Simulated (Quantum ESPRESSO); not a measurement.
# CsI: electron bands

CsI, cubic, space group Pm3̄m (No. 221), with a = 4.567 Å. The plot shows bands computed with PBE in Quantum ESPRESSO (a plane-wave cutoff of 1034 eV). Dots are the computed points. Zero is the top of the valence band.

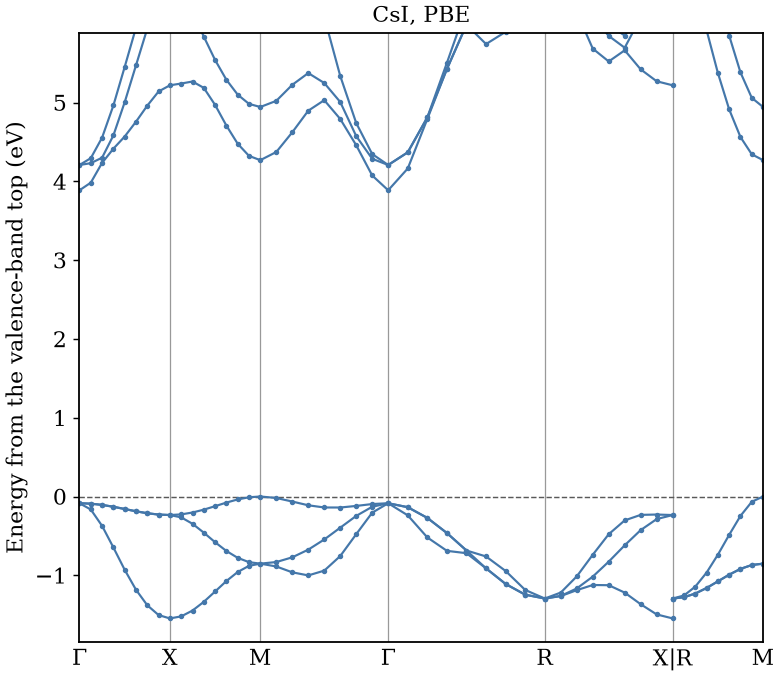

Along this path the valence-band top lies at M and the conduction-band bottom at Γ. The gap between them is 3.89 eV and indirect; the smallest vertical gap is 3.97 eV, at Γ. The top valence bands (3 of them) reach down to −1.5 eV. PBE as a rule gives too small a gap, so the measured one is probably larger. Spin–orbit coupling is left out; with I in the crystal it would split and shift some of these bands, gaps included.

```
point  highest filled (eV)  lowest empty (eV)  difference (eV)
    Γ                −0.09               3.89             3.97
    X                −0.24               5.22             5.45
    M                 0.00               4.27             4.27
    R                −1.29               7.20             8.49
```

Some of these levels lie outside the frame of the plot.

Wall times in the study that this comes from, which may hold more runs than are used here (Quantum ESPRESSO's pw.x, PBE, CsI, 2 atoms, cutoff 76 Ry), all on 4 MPI ranks of Arm Neoverse V1, shared host:

| run | k-mesh | wall time |
| --- | --- | --- |
| SCF | 4×4×4 | 7.8 s |
| bands at fixed density | – | 10 s |

Each time is that of one step. Some steps read the files of earlier runs, which need not all be listed here.

[This study's Quantum ESPRESSO runs used version 7.5.]
